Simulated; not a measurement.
# Magnetic order in a calculation of GdAu₂Si₂

GdAu₂Si₂ (space group I4/mmm, No. 139). Collinear spins, PBEsol+U. Red arrows stand for moments up, blue ones for moments down; the arrows' direction in space is only a way to draw them. Other atoms are drawn small. Thin lines mark a cell that repeats in the calculation.

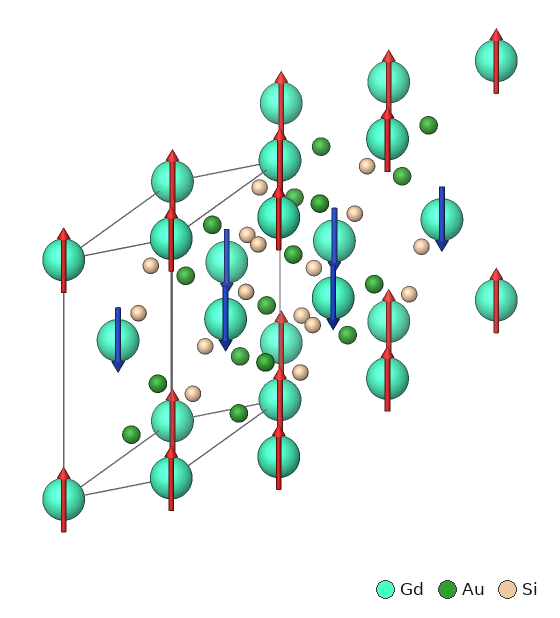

The Gd atoms carry 7.11 μB each, as the program attributes them to the atoms. Counted once each, as many moments point up as down, so the order is antiferromagnetic; the picture shows some atoms more than once. Seen from any one Gd atom, of the 4 Gd at 4.24 Å, 2 are parallel and 2 antiparallel; of the 8 Gd at 5.90 Å, 4 are parallel and 4 antiparallel; all four Gd at 6.00 Å are antiparallel. One run doesn't tell whether another order has a lower energy.

Run time: 3.9 min on 4 threads of Arm Neoverse V2, shared host (SCF, PBEsol+U, spin-polarised, GdSi2Au2, 10 atoms, k-mesh 14×7×14, cutoff 420 eV).
